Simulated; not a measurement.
# The complex V_N-Pt_Ga in GaN (F-43m) at charge +3

One charge state (+3) of a complex in GaN (F-43m), run in a cell of 54 host atoms with 1 site emptied and Pt put on another atom's site.

Program: an electronic-structure code. Level of theory: plane-wave PAW DFT, r2SCAN; relaxation and single points of a defect supercell at fixed charge in a uniform background. Results are calculated unless marked as measured.

## (1) Starting point

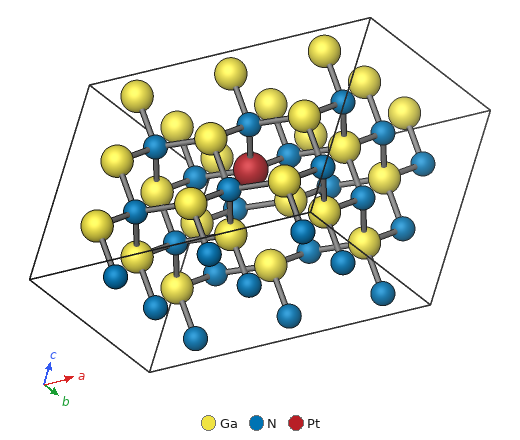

The cell as given, from a free direction (gallium yellow, nitrogen blue, platinum red).

The cell holds 53 atoms: 26 Ga, 26 N and 1 Pt. Its edges and angles: a = 9.542 Å, b = 9.542 Å, c = 9.542 Å, α = 60.0°, β = 60.0°, γ = 60.0°. It derives from GaN (space group F-43m). Nearest the centre at fractional (0.375, 0.375, 0.542): Pt28 at 0.97 Å, N24 at 2.45 Å, Ga44 at 2.45 Å, Ga32 at 2.45 Å, Ga27 at 2.45 Å, N12 at 2.45 Å, N29 at 2.45 Å, Ga46 at 3.33 Å. The cell carries charge +3.

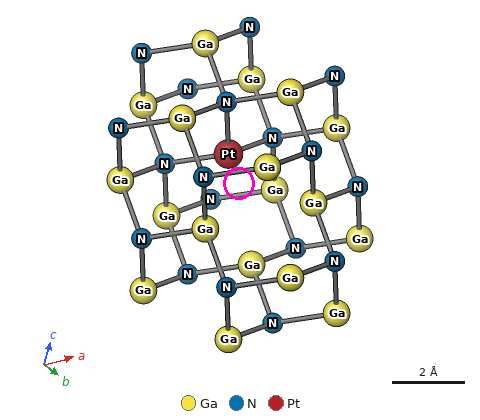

The atoms within 5 Å of the centre. A ring marks the centre wherever it is empty.

Coordinates:

```xyz
53
Lattice="0.0000 6.7473 6.7473 6.7473 0.0000 6.7473 6.7473 6.7473 0.0000" Properties=species:S:1:pos:R:3 pbc="T T T"
Ga    0.0000    0.0000    0.0000
N     1.1245    1.1245    1.1245
Ga    2.2491    2.2491    0.0000
N     3.3736    3.3736    1.1245
Ga    4.4982    4.4982    0.0000
N     5.6227    5.6227    1.1245
Ga    2.2491    0.0000    2.2491
N     3.3736    1.1245    3.3736
Ga    4.4982    2.2491    2.2491
N     5.6227    3.3736    3.3736
Ga    6.7473    4.4982    2.2491
N     7.8718    5.6227    3.3736
Ga    4.4982    0.0000    4.4982
N     5.6227    1.1245    5.6227
Ga    6.7473    2.2491    4.4982
N     7.8718    3.3736    5.6227
Ga    8.9964    4.4982    4.4982
N    10.1209    5.6227    5.6227
Ga    0.0000    2.2491    2.2491
N     1.1245    3.3736    3.3736
Ga    2.2491    4.4982    2.2491
N     3.3736    5.6227    3.3736
Ga    4.4982    6.7473    2.2491
N     5.6227    7.8718    3.3736
Ga    2.2491    2.2491    4.4982
N     3.3736    3.3736    5.6227
Ga    4.4982    4.4982    4.4982
Pt    6.7473    6.7473    4.4982
N     7.8718    7.8718    5.6227
Ga    4.4982    2.2491    6.7473
N     5.6227    3.3736    7.8718
Ga    6.7473    4.4982    6.7473
N     7.8718    5.6227    7.8718
Ga    8.9964    6.7473    6.7473
N    10.1209    7.8718    7.8718
Ga    0.0000    4.4982    4.4982
N     1.1245    5.6227    5.6227
Ga    2.2491    6.7473    4.4982
N     3.3736    7.8718    5.6227
Ga    4.4982    8.9964    4.4982
N     5.6227   10.1209    5.6227
Ga    2.2491    4.4982    6.7473
N     3.3736    5.6227    7.8718
Ga    4.4982    6.7473    6.7473
N     5.6227    7.8718    7.8718
Ga    6.7473    8.9964    6.7473
N     7.8718   10.1209    7.8718
Ga    4.4982    4.4982    8.9964
N     5.6227    5.6227   10.1209
Ga    6.7473    6.7473    8.9964
N     7.8718    7.8718   10.1209
Ga    8.9964    8.9964    8.9964
N    10.1209   10.1209   10.1209
```

The host's dielectric constants go in as inputs: 6.00 for the electrons alone, 10.56 with the ions, computed on the host (DFPT, PBEsol, on the r2SCAN cell), and a cell off the functional's own equilibrium shifts the ionic part.

The cell's shortest repeat is 9.5 Å.

Spin is on, and the cell's moment is fixed at 1 μB.

## (2) Relaxation, r2SCAN

Each atom starts 0.05 Å or so off its site in a random direction: a symmetric start keeps its symmetry, and would miss off-centre moves and Jahn–Teller distortions. Forces are taken on a 2×2×2 shifted mesh. The cell holds 3 electrons fewer than the neutral one, with a uniform background that keeps it neutral on the whole. The electron count is odd, so at least one spin is unpaired; this run locks the moment at 1 μB.

qp3_M1.relax/input.yaml

```yaml
crystal:
  lattice:
    - [0.0, 6.74729083, 6.74729083]
    - [6.74729083, 0.0, 6.74729083]
    - [6.74729083, 6.74729083, 0.0]
  atoms:
    - { symbol: Ga, position: [0.0, 0.0, 0.0] }
    - { symbol: "N", position: [0.08333333, 0.08333333, 0.08333333] }
    - { symbol: Ga, position: [0.0, 0.0, 0.33333333] }
    - { symbol: "N", position: [0.08333333, 0.08333333, 0.41666667] }
    - { symbol: Ga, position: [0.0, 0.0, 0.66666667] }
    - { symbol: "N", position: [0.08333333, 0.08333333, 0.75] }
    - { symbol: Ga, position: [0.0, 0.33333333, 0.0] }
    - { symbol: "N", position: [0.08333333, 0.41666667, 0.08333333] }
    - { symbol: Ga, position: [0.0, 0.33333333, 0.33333333] }
    - { symbol: "N", position: [0.08333333, 0.41666667, 0.41666667] }
    - { symbol: Ga, position: [0.0, 0.33333333, 0.66666667] }
    - { symbol: "N", position: [0.08333333, 0.41666667, 0.75] }
    - { symbol: Ga, position: [0.0, 0.66666667, 0.0] }
    - { symbol: "N", position: [0.08333333, 0.75, 0.08333333] }
    - { symbol: Ga, position: [0.0, 0.66666667, 0.33333333] }
    - { symbol: "N", position: [0.08333333, 0.75, 0.41666667] }
    - { symbol: Ga, position: [0.0, 0.66666667, 0.66666667] }
    - { symbol: "N", position: [0.08333333, 0.75, 0.75] }
    - { symbol: Ga, position: [0.33333333, 0.0, 0.0] }
    - { symbol: "N", position: [0.41666667, 0.08333333, 0.08333333] }
    - { symbol: Ga, position: [0.33333333, 0.0, 0.33333333] }
    - { symbol: "N", position: [0.41666667, 0.08333333, 0.41666667] }
    - { symbol: Ga, position: [0.33333333, 0.0, 0.66666667] }
    - { symbol: "N", position: [0.41666667, 0.08333333, 0.75] }
    - { symbol: Ga, position: [0.33333333, 0.33333333, 0.0] }
    - { symbol: "N", position: [0.41666667, 0.41666667, 0.08333333] }
    - { symbol: Ga, position: [0.33333333, 0.33333333, 0.33333333] }
    - { symbol: Pt, position: [0.33333333, 0.33333333, 0.66666667] }
    - { symbol: "N", position: [0.41666667, 0.41666667, 0.75] }
    - { symbol: Ga, position: [0.33333333, 0.66666667, 0.0] }
    - { symbol: "N", position: [0.41666667, 0.75, 0.08333333] }
    - { symbol: Ga, position: [0.33333333, 0.66666667, 0.33333333] }
    - { symbol: "N", position: [0.41666667, 0.75, 0.41666667] }
    - { symbol: Ga, position: [0.33333333, 0.66666667, 0.66666667] }
    - { symbol: "N", position: [0.41666667, 0.75, 0.75] }
    - { symbol: Ga, position: [0.66666667, 0.0, 0.0] }
    - { symbol: "N", position: [0.75, 0.08333333, 0.08333333] }
    - { symbol: Ga, position: [0.66666667, 0.0, 0.33333333] }
    - { symbol: "N", position: [0.75, 0.08333333, 0.41666667] }
    - { symbol: Ga, position: [0.66666667, 0.0, 0.66666667] }
    - { symbol: "N", position: [0.75, 0.08333333, 0.75] }
    - { symbol: Ga, position: [0.66666667, 0.33333333, 0.0] }
    - { symbol: "N", position: [0.75, 0.41666667, 0.08333333] }
    - { symbol: Ga, position: [0.66666667, 0.33333333, 0.33333333] }
    - { symbol: "N", position: [0.75, 0.41666667, 0.41666667] }
    - { symbol: Ga, position: [0.66666667, 0.33333333, 0.66666667] }
    - { symbol: "N", position: [0.75, 0.41666667, 0.75] }
    - { symbol: Ga, position: [0.66666667, 0.66666667, 0.0] }
    - { symbol: "N", position: [0.75, 0.75, 0.08333333] }
    - { symbol: Ga, position: [0.66666667, 0.66666667, 0.33333333] }
    - { symbol: "N", position: [0.75, 0.75, 0.41666667] }
    - { symbol: Ga, position: [0.66666667, 0.66666667, 0.66666667] }
    - { symbol: "N", position: [0.75, 0.75, 0.75] }
  host:
    repeats: [3, 3, 3]
    atoms:
      - { symbol: Ga, position: [0.0, 0.0, 0.0] }
      - { symbol: "N", position: [0.25, 0.25, 0.25] }
total_charge: 3
basis:
  ecutwfc: 500
  xc_grid: 2
hamiltonian:
  xc: r2scan
  pseudopotentials: { kind: paw, paw: { folder: soft_1 } }
kpoints:
  mp_grid: { grid: [2, 2, 2], shift: [0.5, 0.5, 0.5] }
magnetization:
  spin_polarized: true
  initial_magnetization: 1
  spin_locking: { lock_magnetization: hard }
scf:
  occupations: { method: fixed }
  max_iter: 80
output:
  forces: true
  charged_corrections:
    epsilon: 6.0
    static_epsilon: 10.56
    defect_position: [0.375, 0.375, 0.541667]
relax:
  f_tol: 0.02
  max_steps: 80
  random_displacement: { amplitude: 0.05, seed: 9724 }
checkpoint:
  write: "../qp3_M1.relax.run"
  compress: false
  write_wavefunctions: true
  write_every: 100000
```

Started as:

```sh
$ dft run input.yaml --threads 4 --pin off --max-ram 15073MiB --backend cpu --events-out ev --progress --plain --runs-dir out
```

Numbers of over 12 decimals in the logs are rounded to 6 here.

The log of the run:

```text
[... repeated set-up lines and file paths are left out, and long positions are rounded to six places ...]
Warning: This run holds its total moment fixed (magnetization.spin_locking.lock_magnetization: hard) and mixes its density by anderson or broyden (scf.mixing.algorithm, typed or taken by auto). [...]
Engine: dft, aarch64-unknown-linux-gnu
Pseudopotentials: kind: paw
Pseudopotential: Ga, paw, valence charge 13, recommended cutoff 500 eV (meta_gga), soft_1/Ga.paw
Pseudopotential: N, paw, valence charge 5, recommended cutoff 500 eV (meta_gga), soft_1/N.paw
Pseudopotential: Pt, paw, valence charge 18, recommended cutoff 500 eV (meta_gga), soft_1/Pt.paw
Functional definition: r2SCAN
  parameter k0 = 0.174
  parameter k1 = 0.065
  parameter a1 = 4.9479
  exchange = r2scan_x(k0 = k0, k1 = k1, a1 = a1)
  correlation = r2scan_c
Crystal: 53 atoms, lattice volume = 614.353 Å³
Basis set: ecut = 500 eV, 15593 PW (Γ), exchange–correlation on 144×144×144 points (8 copies of the dense FFT grid, shifted against one another)
Bands: 295, of which v1, the nominal top of the filled ones, is band 242 counted from 1 (241 counted from 0)
Symmetry: 1 space group operations
k-points: 4 of 8 (time reversal used)
Non-local potential: Ga, projectors of the file, l = 0: 2, l = 1: 2, l = 2: 3, l = 3: 1
Non-local potential: N, projectors of the file, l = 0: 2, l = 1: 2, l = 2: 1
Non-local potential: Pt, projectors of the file, l = 0: 3, l = 1: 2, l = 2: 2, l = 3: 1
PAW form: soft (Blöchl's): semilocal exchange-correlation on the pseudo side does not see the compensation charge
PAW frozen core: Ga, regenerated for the run's functional (the file was generated under x = pbe(κ = 0.804, μ = 0.219515), c = pbe(β = 0.066725))
PAW frozen core: N, regenerated for the run's functional (the file was generated under x = pbe(κ = 0.804, μ = 0.219515), c = pbe(β = 0.066725))
PAW frozen core: Pt, regenerated for the run's functional (the file was generated under x = pbe(κ = 0.804, μ = 0.219515), c = pbe(β = 0.066725))
PAW one-centre angular grid: Ga, 590 points (default); XC on 160 Gauss nodes
PAW one-centre angular grid: N, 302 points (default); XC on 160 Gauss nodes
PAW one-centre angular grid: Pt, 590 points (default); XC on 160 Gauss nodes
Initial density: superposition of atomic densities (chi_scale 0.1, normalization cell, long waves kept (reshape's long-wave potential 0.25 eV rms))
Starting moments: Σ|m| = 1 μB on 53 of 53 sites
Initial wavefunctions: pseudopotential atomic-orbital guess
Functional: x = r2scan, c = r2scan; τ floored in thin density (d = 2e-4 eV/Å³)
SCF iter   1: F=—  HF=-121180.666511 eV  |F-HF|=—  |Δ(HF+E_count)|=         —  Δρ=8.10e-2 (↑7.48e-2 ↓8.10e-2)  dr2=2.04e2  dr2_τ=3.18e0  dr2_m=1.69e-1  M=1.000 μB ∫|m|=1.007 μB  β_m=1.20  ethr=3.10e-3  ⟨swp⟩=4.8  Hψ=6216  notcnv=0  defer=403
preconditioner: auto → Resta (q_TF=auto, 2.621 Å⁻¹)  ε∞=4.3  [insulator: Δε(μ)=0.089 eV  Ē_g=18.082 eV  n_scr=168 (ndim 8)  ℏωp=32.7 eV  f_vac=0.000  ε∞_Penn≈4.3]
spin=Collinear: Resta preconditioning applied to the charge; magnetization (m = ρ↑ − ρ↓) channel mixes plain (no charge-response kernel on spin).
SCF iter   2: F=—  HF=-121153.168236 eV  |F-HF|=—  |Δ(HF+E_count)|=    2.75e1  Δρ=4.32e-2 (↑4.28e-2 ↓4.32e-2)  dr2=3.03e1  dr2_τ=1.48e0  dr2_m=9.96e-2  M=1.000 μB ∫|m|=1.061 μB  β_m=1.20  ethr=3.10e-3  ⟨swp⟩=3.5  Hψ=4594  notcnv=0  defer=408  κ⁻¹=1.0e0(r=1)
SCF iter   3: F=—  HF=-121150.073448 eV  |F-HF|=—  |Δ(HF+E_count)|=    3.09e0  Δρ=2.85e-2 (↑2.84e-2 ↓2.85e-2)  dr2=1.26e1  dr2_τ=4.92e-2  dr2_m=3.16e-3  M=1.000 μB ∫|m|=1.079 μB  β_m=1.20  ethr=3.10e-3  ⟨swp⟩=2.0  Hψ=3564  notcnv=0  defer=405  κ⁻¹=4.1e-2(r=2)
SCF iter   4: F=—  HF=-121148.257059 eV  |F-HF|=—  |Δ(HF+E_count)|=    1.82e0  Δρ=1.21e-2 (↑1.21e-2 ↓1.19e-2)  dr2=2.24e0  dr2_τ=1.63e-2  dr2_m=2.61e-3  M=1.000 μB ∫|m|=1.108 μB  β_m=1.20  ethr=2.60e-3  ⟨swp⟩=3.0  Hψ=4533  notcnv=0  defer=407  κ⁻¹=6.5e-3(r=3)
SCF iter   5: F=—  HF=-121147.962871 eV  |F-HF|=—  |Δ(HF+E_count)|=   2.94e-1  Δρ=5.66e-3 (↑5.52e-3 ↓5.66e-3)  dr2=5.56e-1  dr2_τ=5.34e-3  dr2_m=6.56e-4  M=1.000 μB ∫|m|=1.088 μB  β_m=1.20  ethr=4.63e-4  ⟨swp⟩=2.0  Hψ=1993  notcnv=0  defer=411  κ⁻¹=1.1e-3(r=4)
SCF iter   6: F=—  HF=-121147.998167 eV  |F-HF|=—  |Δ(HF+E_count)|=   3.53e-2  Δρ=2.18e-3 (↑2.03e-3 ↓2.18e-3)  dr2=7.21e-2  dr2_τ=6.02e-4  dr2_m=8.67e-4  M=1.000 μB ∫|m|=1.088 μB  β_m=1.20  ethr=1.15e-4  ⟨swp⟩=2.1  Hψ=3823  notcnv=0  defer=411  κ⁻¹=1.2e-4(r=5)
SCF iter   7: F=—  HF=-121148.020629 eV  |F-HF|=—  |Δ(HF+E_count)|=   2.25e-2  Δρ=1.89e-3 (↑1.89e-3 ↓1.79e-3)  dr2=3.66e-2  dr2_τ=2.28e-4  dr2_m=1.26e-4  M=1.000 μB ∫|m|=1.091 μB  β_m=1.20  ethr=1.49e-5  ⟨swp⟩=2.9  Hψ=4058  notcnv=0  defer=412  κ⁻¹=5.1e-5(r=6)
SCF iter   8: F=—  HF=-121148.038631 eV  |F-HF|=—  |Δ(HF+E_count)|=   1.80e-2  Δρ=6.46e-4 (↑5.70e-4 ↓6.46e-4)  dr2=5.76e-3  dr2_τ=5.29e-5  dr2_m=7.46e-5  M=1.000 μB ∫|m|=1.088 μB  β_m=1.20  ethr=7.58e-6  ⟨swp⟩=2.1  Hψ=3919  notcnv=0  defer=412  κ⁻¹=1.4e-5(r=7)
SCF iter   9: F=—  HF=-121148.039380 eV  |F-HF|=—  |Δ(HF+E_count)|=   7.50e-4  Δρ=2.02e-4 (↑1.99e-4 ↓2.02e-4)  dr2=5.26e-4  dr2_τ=1.14e-5  dr2_m=4.41e-5  M=1.000 μB ∫|m|=1.088 μB  β_m=1.20  ethr=1.19e-6  ⟨swp⟩=2.1  Hψ=3597  notcnv=0  defer=412  κ⁻¹=3.7e-6(r=8)
[...]
relax step  10: F+E_penalty+E_count = -121150.08564848 eV  Δ(F+E_penalty+E_count) = -2.642e-4 eV  max|allowed force component| = 1.432e-2 eV/Å  Δτ_max = 0.0071 Å  (10 SCF iters, accepted)
NSCF: frozen V_eff on 4 k-points
the band table was solved once a step of the walk had ended and its energy, with any forces and stress, was formed, with the checks that follow a solve (9251 applications of the Hamiltonian). They found nothing against the state; [...]
iter 1 solved again at ethr=1.84e-12 eV; its pass at ethr=3.10e-3 eV (dr2=8.89e-9 eV) is discarded
SCF iter   1: F=—  HF=-121150.085648 eV  |F-HF|=—  |Δ(HF+E_count)|=         —  Δρ=8.47e-7 (↑8.47e-7 ↓7.84e-7)  dr2=8.89e-9  dr2_τ=1.40e-10  dr2_m=3.09e-10  M=1.000 μB ∫|m|=1.112 μB  β_m=1.20  ethr=1.84e-12  ⟨swp⟩=2.0  Hψ=8292  notcnv=0
SCF iter   2: F=-121150.085648 eV  HF=-121150.085648 eV  |F-HF|=5.54e-9  |Δ(HF+E_count)|=   4.95e-9  Δρ=6.32e-7 (↑6.32e-7 ↓5.94e-7)  dr2=5.82e-9  dr2_τ=5.84e-11  dr2_m=5.58e-11  M=1.000 μB ∫|m|=1.112 μB  ethr=1.84e-12  ⟨swp⟩=2.0  Hψ=4324  notcnv=0
SCF 11 converged in 2 iterations: F = -121150.085648 eV  dr2 = 5.82e-9
NSCF: frozen V_eff on 4 k-points
the band table was solved once a step of the walk had ended and its energy, with any forces and stress, was formed, with the checks that follow a solve (7043 applications of the Hamiltonian). They found nothing against the state; [...]
SCF converged after 2 iterations
Stability not checked: this state was not tested for a lower state beside it, because the mixer in use, unlike msr1, does not test its closes by its own steps (another_mixer; see scf.mixing.algorithm and scf.lower_state_search)
Magnetization: 1.0000 μB (242.0000 up, 241.0000 down)
Absolute magnetization: 1.1176 μB (∫|ρ↑−ρ↓|, with the PAW one-centre terms)
Spin contamination: 0.0084 ħ² per cell (⟨S²⟩ above its minimum at these occupations)
Per-site moments (μB) at R_I (Å): [(5.3541264764558627e-5, 0.800598), (-0.000450883, 0.798765), (-7.203415917498399e-6, 0.798765), [... 50 left out ...]
Free energy (F): -121150.085648 eV
Harris-Foulkes:  -121150.085648 eV  (|F-HF|=5.54e-9)
Internal energy: -121150.085648 eV  (E = F + TS)
E sigma→0 (E₀):  -121150.085648 eV
Fermi energy:    10.247472 (↑ 10.247472, ↓ 9.462696) eV
--- Per-component energies (eV) ---
  E_band       = -738.106425
  E_kinetic    = 6808.058527
  E_local      = -39554.481056  (includes V_loc(G=0)·N_el)
  E_nonlocal   = -1179.548298
  E_hartree    = 24469.260137
  E_xc         = -3201.696672
  E_vxc        = -3896.551399  (∫ρ·V_xc dr)
  E_paw        = -65176.186447  (= ΣΔE_a)
  E_vpaw       = -12070.094779  (= ΣTr[D̂ρ^β])
  E_aug_tail   = 0.001306  (compensation charges beyond the density's cutoff)
  E_vtau       = 215.988778  (kinetic-family band-sum trace: ∫τ·v_τ [+ j·A + Jᵃ·Aᵃ] dr)
  E_ewald      = -43297.513145
  E_core_change = -17.980001  (= ΣΔE_core)
  E_smearing   = -0.000000  (= −TS)
  E_closure    = -0.000000  (closes the sum)
  E_deformation_potential = 54.382826  (in the stress; not in F)
  Σ components = -121150.085648   (vs F -121150.085648, Δ=0.00e0)
--- Forces (eV/Å), atoms counted from 1 ---
  atom   1  Ga    -0.00200316    -0.00311049     0.00690646
  atom   2  N      0.00047480     0.00121406    -0.00009530
  [... 7 atoms left out ...]
  atom  10  N     -0.00022817     0.00106040    -0.00203918
  atom  11  Ga    -0.00068870     0.00173792     0.00406163
  atom  12  N     -0.00872628     0.00135371    -0.00572465
  [... 9 atoms left out ...]
  atom  22  N      0.00507522    -0.00359620    -0.00035055
  [... 1 atom left out ...]
  atom  24  N     -0.00387260     0.00344109    -0.00830872
  [... 2 atoms left out ...]
  atom  27  Ga    -0.00362122    -0.00087755    -0.00300622
  atom  28  Pt     0.00969253    -0.01433812     0.01270532
  atom  29  N     -0.00153429     0.00367429     0.00273906
  [... 2 atoms left out ...]
  atom  32  Ga     0.00432353    -0.00171421    -0.00447668
  [... 11 atoms left out ...]
  atom  44  Ga    -0.00382645    -0.00062767     0.00412083
  [... 9 atoms left out ...]
  max |Σ_I F_I| component: 2.15e-3 eV/Å
--- Charged-cell corrections in eV (Makov–Payne, q = +3.000 e, ε = 10.560) ---
  F (periodic)     = -121150.085648  (uncorrected; the corrections below are reported, never added to it)
  E_corr1          = +2.084814  (monopole, q²α_M/2εL)
  F Makov-Payne    = -121148.000835  (F + E_corr1; no measured alignment; for a localised charge, not one spread in a band: unchecked)
  no potential alignment in this run, which stands beside a crystal: run the host's input off dft write-host-input, and read the two finished runs by dft place-levels (neither reads a slab, a wire or a sheet, whose cell leaves a vacuum)
--- Band table (eV; the first three rows and the last of 8) ---
  k-point 0 ↑: bands = ["-91.2134", "-45.0967", "-45.0716", "-44.1916", [... 287 left out ...] "18.8689", "18.9244", "19.0060", "19.1504"]
  k-point 1 ↑: bands = ["-91.2134", "-45.0967", "-45.0716", "-44.1916", [... 287 left out ...] "18.6551", "18.8416", "18.8760", "19.0003"]
  [... further k-points left out ...]
--- Relaxed structure (10 steps of the walk, 9 accepted, 0 SCFs on fresh bases) ---
  F+E_penalty+E_count = -121150.08564848 eV   max|allowed force component| = 1.432e-2 eV/Å
  atoms:
    - { symbol: Ga, position: [0.000122, -0.000559, -0.000426] }
    - { symbol: N, position: [0.084291, 0.083036, 0.082640] }
    [... 7 atoms left out ...]
    - { symbol: N, position: [0.082286, 0.418699, 0.418415] }
    - { symbol: Ga, position: [-0.000349, 0.330698, 0.667342] }
    - { symbol: N, position: [0.080542, 0.421435, 0.750620] }
    [... 9 atoms left out ...]
    - { symbol: N, position: [0.418968, 0.080759, 0.416758] }
    [... 1 atom left out ...]
    - { symbol: N, position: [0.422293, 0.065092, 0.752481] }
    [... 2 atoms left out ...]
    - { symbol: Ga, position: [0.320033, 0.318786, 0.324113] }
    - { symbol: Pt, position: [0.333198, 0.317272, 0.690930] }
    - { symbol: N, position: [0.415456, 0.427052, 0.751272] }
    [... 2 atoms left out ...]
    - { symbol: Ga, position: [0.319989, 0.703117, 0.325109] }
    [... 11 atoms left out ...]
    - { symbol: Ga, position: [0.706124, 0.318942, 0.323061] }
    [... 9 atoms left out ...]
```

The job ended after 25 min (4 threads of Arm Neoverse V2, shared host; peak memory 6.1 GiB).

(Continued in part 2 of 2.)

[Logs are printed without paths, hosts, clocks, repeated set-up lines and the standing remarks that a program may print on its own settings, such as how far it seeks lower states.]

[Hosts, paths, dates, database ids (printed as entryN), source tags and the programs' standing remarks are cut or masked in the printed files.]

[A defect's name tells the site on which it was built; relaxed atoms can leave that site.]

[For some hosts the program warned that the k-mesh of the response run may be too coarse for force constants and the static dielectric constant; such warnings are not shown here.]
